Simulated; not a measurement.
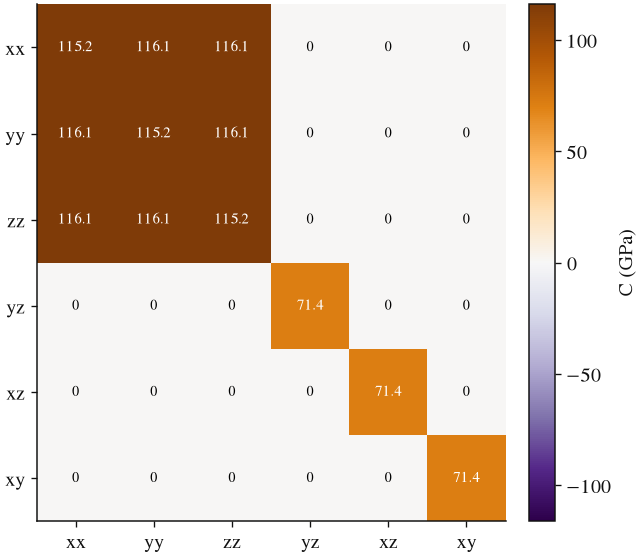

Calculation: elastic stress-strain coefficients at zero temperature from small strains of the given cell, Voigt order xx yy zz yz xz xy, Cartesian axes of the cell vectors; plane waves with PAW datasets, Γ-centred k mesh. Level: LDA, no spin polarisation.

wave cutoff 420 eV; k mesh 14×14×14; occupations Fermi–Dirac; smearing width 0.15 eV; ions relaxed; strain amplitude 0.005.

Starting cell:
```
CELL_PARAMETERS angstrom
3.10306 0.00000 0.00000
0.00000 3.10306 0.00000
0.00000 0.00000 3.10306
ATOMIC_POSITIONS crystal
Mg 0.00000 0.00000 0.00000
Pd 0.50000 0.50000 0.50000
```

Caption: Stiffness matrix in Voigt order for MgPd, space group Pm-3m (No. 221).

Its least eigenvalue is close to zero (−0.9 GPa), so the crystal is at the edge of mechanical stability.

Caveats: metal sensitive to the k mesh.

Timing: the LDA elastic-constant run behind this (2 atoms in its input) needed 59 s on one thread of Arm Neoverse V2, with a peak memory of 0.49 GiB. The host was shared, so the time is rough. The program was a development build.
